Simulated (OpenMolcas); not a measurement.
## Run report: Pa⁴⁺, multiconfigurational calculation

System: Pa⁴⁺, among 6 point charges of −1 e at 2.55 Å, trigonal antiprism (D3d), axial distortion 0.94, whose field is part of the energies.
Method: state-averaged CASSCF, active space 1 electron in the shell 5f, basis ANO-RCC-VDZP, DKH2 scalar Hamiltonian, spin-orbit coupling by RASSI with atomic mean-field integrals (OpenMolcas).

**Input file**
```
&GATEWAY
Coord
1

Pa 0.0 0.0 0.0
Basis=ANO-RCC-VDZP
Group=XYZ
NoMove
AngMom=0.0 0.0 0.0
AMFI
XField
3 Angstrom 0
0.000000 1.994306 1.589102 -1.000000
1.727119 -0.997153 1.589102 -1.000000
1.727119 0.997153 -1.589102 -1.000000
&SEWARD
&RASSCF
FileOrb=start.orb
Symmetry=2
Spin=2
nActEl=1 0 0
Inactive=21 22
Ras2=0 7
CIRoot=7 7 1
SDav=7
CIMx=300
Iter=120 100
PrWF=0.3
OrbListing=Nothing
MaxOrb=0
>>> COPY $Project.JobIph JOB001
&RASSI
NrOfJobIphs=1 7
1 2 3 4 5 6 7
IphNames
JOB001
EJob
SpinOrbit
DIPRint=1.0
SOCoupling=1000.0
Subsets=2
Property=9
'ANGMOM' 1 'ANGMOM' 2 'ANGMOM' 3 'MLTPL  1' 1 'MLTPL  1' 2 'MLTPL  1' 3
'AMFI' 1 'AMFI' 2 'AMFI' 3
SOProperty=3
'ANGMOM' 1 'ANGMOM' 2 'ANGMOM' 3
```

The file start.orb holds starting orbitals from an earlier step. A driver script formed the levels outside the program, from RASSI's spin-orbit matrix and the active-space energies, averaged over the components of each term or state.

Launched with:
```bash
OMP_NUM_THREADS=1 MOLCAS_MEM=2252 MOLCAS_PROJECT=a pymolcas a.inp > a.log  # once for each step of the input, in one work folder
```

**Output (extracts)**
```
--- SEWARD ---
Basis set label: PA.ANO-RCC...8S7P5D3F1G.

      Electronic valence basis set:
      ------------------
      Associated Effective Charge  91.000000 au
      Associated Actual Charge     91.000000 au
      Nuclear Model: Point charge

      Shell  nPrim  nBasis  Cartesian Spherical Contaminant
         s      27       8        X
         p      24       7        X
         d      18       5                 X
         f      14       3                 X
         g       6       1                 X
                  Relativistic Douglas-Kroll-Hess integrals:
                    - DKH order of Hamiltonian: 2
                    - DKH order of Properties : 0
                  Atomic mean-field integrals
--- RASSCF ---
Wave function specifications:
      -----------------------------

      Number of closed shell electrons          86
      Number of electrons in active shells       1
      Max number of holes in RAS1 space          0
      Max nr of electrons in RAS3 space          0
      Number of inactive orbitals               43
      Number of active orbitals                  7
      Number of secondary orbitals              34
      Spin quantum number                      0.5
      State symmetry                             2
Orbital specifications:
      -----------------------

      Symmetry species                           1   2
                                                ag  au
      Frozen orbitals                            0   0
      Inactive orbitals                         21  22
      Active orbitals                            0   7
      RAS1 orbitals                              0   0
      RAS2 orbitals                              0   7
      RAS3 orbitals                              0   0
      Secondary orbitals                        21  13
      Deleted orbitals                           0   0
      Number of basis functions                 42  42
      Number of CSFs                             7
      Number of root(s) required                 7
      Iter CI   SX   CI       RASSCF       Energy    max ROT     max BLB   max BLB  Level Ln srch  Step   QN
          iter iter root      energy       change     param      element    value   shift minimum  type update
 Nr of preliminary CI iterations:   1
      Total energies have been shifted. Add               -27000.00 au
        1   1    7    0  -180.31568014    0.00E+00  -1.59E-01*  22  32 2  2.18E-01*  0.16   0.00    SX    NO
        2   1    7    0  -180.40307653   -8.74E-02*  3.01E-02   18  31 1  5.97E-02*  0.30   0.00    SX    NO
        3   1    6    0  -180.40724211   -4.17E-03*  5.66E-03   22  32 2  1.24E-02*  0.27   0.00    SX    NO
        4   1    6    0  -180.40748770   -2.46E-04*  2.00E-03   18  31 1  3.14E-03*  0.28   0.00    SX    NO
        5   1    5    0  -180.40750420   -1.65E-05* -2.59E-04   22  32 2  8.88E-04*  0.28   0.95    QN   YES
        6   1    4    0  -180.40750556   -1.36E-06*  8.36E-05   20  24 2 -1.75E-04*  0.28   1.26    QN   YES
        7   1    4    0  -180.40750566   -1.02E-07*  2.87E-05   20  24 2 -5.52E-05   0.28   1.16    QN   YES
        8   1    4    0  -180.40750567   -9.14E-09  -9.72E-06   22  32 2 -2.51E-05   0.28   1.38    QN   YES
      Convergence after  8 iterations
        9   1    4    0  -180.40750567   -1.18E-09  -9.72E-06   22  32 2 -3.04E-06   0.28   1.38    QN   YES
      Natural orbitals and occupation numbers for root  1
      sym 2:   1.000000  -0.000000   0.000000   0.000000   0.000000   0.000000   0.000000
      Natural orbitals and occupation numbers for root  2
      sym 2:  -0.000000  -0.000000   1.000000   0.000000   0.000000  -0.000000   0.000000
      Natural orbitals and occupation numbers for root  3
      sym 2:   0.000000   0.000000   0.000000   0.000000   1.000000  -0.000000  -0.000000
::    RASSCF root number  1 Total energy: -27180.41210394
::    RASSCF root number  2 Total energy: -27180.41073799
::    RASSCF root number  3 Total energy: -27180.40748500
::    RASSCF root number  4 Total energy: -27180.40748499
::    RASSCF root number  5 Total energy: -27180.40542254
::    RASSCF root number  6 Total energy: -27180.40465262
::    RASSCF root number  7 Total energy: -27180.40465261
--- RASSI ---
SPIN-FREE ENERGIES:
  (Shifted by EMIN (a.u.) =     -27180.4121039382)

 SF State       Relative EMIN(au)   Rel lowest level(eV)    D:o, cm**(-1)      L_eff

     1             0.0000000000        0.0000000000              0.0000         3.0
     2             0.0013659482        0.0371693432            299.7910         3.0
     3             0.0046189383        0.1256877151           1013.7398         3.0
     4             0.0046189457        0.1256879165           1013.7414         3.0
     5             0.0066814000        0.1818101570           1466.3978         3.0
     6             0.0074513210        0.2027607748           1635.3759         3.0
     7             0.0074513294        0.2027610015           1635.3778         3.0
     Dipole printing threshold changed to   1.00000000E+00
Eigenvalues of complex Hamiltonian:
   -----------------------------------
  (Shifted by EMIN (a.u.) =     -27180.4121039382)

 SO State       Relative EMIN(au)   Rel lowest level(eV)    D:o, cm**(-1)     J-value

     1            -0.0150983759        0.0000000000              0.0000         1.4
     2            -0.0150983759        0.0000000000              0.0000         1.4
     3            -0.0107992594        0.1169849206            943.5470         2.3
     4            -0.0107992594        0.1169849206            943.5470         2.3
     5            -0.0105355604        0.1241605371           1001.4223         2.1
     6            -0.0105355604        0.1241605371           1001.4223         2.1
     7             0.0134052176        0.7756222928           6255.8157         1.8
     8             0.0134052176        0.7756222928           6255.8157         1.8
     9             0.0170906432        0.8759078331           7064.6731         2.9
    10             0.0170906432        0.8759078331           7064.6731         2.9
    11             0.0184315435        0.9123955885           7358.9667         3.2
    12             0.0184315435        0.9123955885           7358.9667         3.2
    13             0.0196936741        0.9467399127           7635.9724         3.0
    14             0.0196936741        0.9467399127           7635.9724         3.0
Weights of the five most important spin-orbit-free states for each spin-orbit state.

 SO State  Total energy (au)           Spin-free states, spin, and weights
 -------------------------------------------------------------------------------------------------------
    1        -0.015098       1 0.5  0.4636    2 0.5  0.3632    3 0.5  0.0793    4 0.5  0.0793    5 0.5  0.0058
    2        -0.015098       1 0.5  0.4636    2 0.5  0.3632    3 0.5  0.0793    4 0.5  0.0793    5 0.5  0.0058
    3        -0.010799       5 0.5  0.3968    3 0.5  0.1266    4 0.5  0.1266    6 0.5  0.1227    7 0.5  0.1227
    4        -0.010799       5 0.5  0.3968    3 0.5  0.1266    4 0.5  0.1266    6 0.5  0.1227    7 0.5  0.1227
    5        -0.010536       7 0.5  0.2616    6 0.5  0.2616    4 0.5  0.2384    3 0.5  0.2384    5 0.5  0.0000
    6        -0.010536       7 0.5  0.2616    6 0.5  0.2616    4 0.5  0.2384    3 0.5  0.2384    5 0.5  0.0000
    7         0.013405       1 0.5  0.4924    2 0.5  0.3996    3 0.5  0.0416    4 0.5  0.0416    5 0.5  0.0170
    8         0.013405       1 0.5  0.4924    2 0.5  0.3996    3 0.5  0.0416    4 0.5  0.0416    5 0.5  0.0170
    9         0.017091       3 0.5  0.2520    4 0.5  0.2520    5 0.5  0.2320    2 0.5  0.1430    6 0.5  0.0451
   10         0.017091       3 0.5  0.2520    4 0.5  0.2520    5 0.5  0.2320    2 0.5  0.1430    6 0.5  0.0451
   11         0.018432       4 0.5  0.2616    3 0.5  0.2616    6 0.5  0.2384    7 0.5  0.2384    5 0.5  0.0000
   12         0.018432       4 0.5  0.2616    3 0.5  0.2616    6 0.5  0.2384    7 0.5  0.2384    5 0.5  0.0000
```

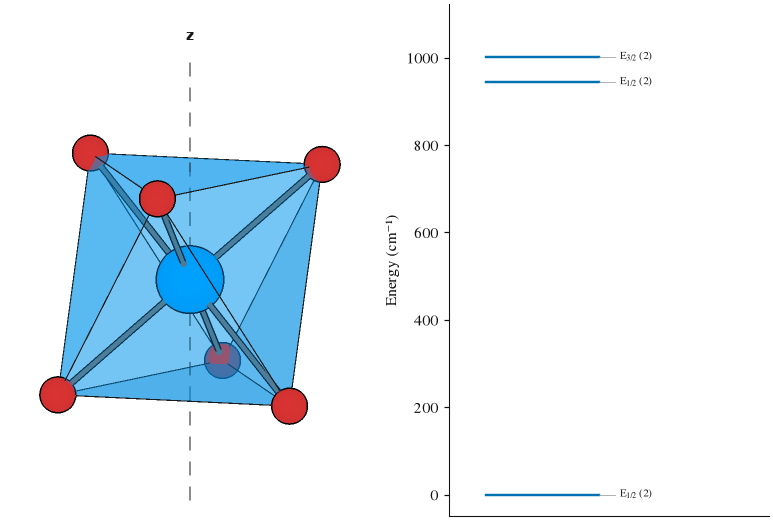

Pa⁴⁺ (5f) among 6 point charges of −1 e at 2.55 Å, arranged as: trigonal antiprism (D3d), axial distortion 0.94, with its levels. Labels give the representation in O, Td, D4 or D3 as the site allows (double group for half-integer spin) where it could be assigned and, in brackets, the degeneracy; spin-free states, where drawn, share the zero of the spin-orbit levels. The ground level is E₁/₂, a Kramers doublet, 100 % from states of spin multiplicity 2, effective J = 2.50, with |mJ| = 5/2 the largest share (84 %). Its principal g values are 0.35, 0.35 and 3.40, easy-axis. The next level lies at 944 cm⁻¹ (E₁/₂). The lowest J multiplet spreads over 1,000 cm⁻¹.

**Summary**

| quantity | value |
| --- | --- |
| outcome | converged |
| energy of the lowest spin-free term | −27180.41210 hartree |
| energy of the lowest spin-orbit level | −27180.42720 hartree |
| largest spread among components of a term | 0.0 cm⁻¹ |
| hardware | 1 CPU thread, shared host |
| wall time | 3.6 s |

**Remarks**

Caveats: point charges have no covalency.
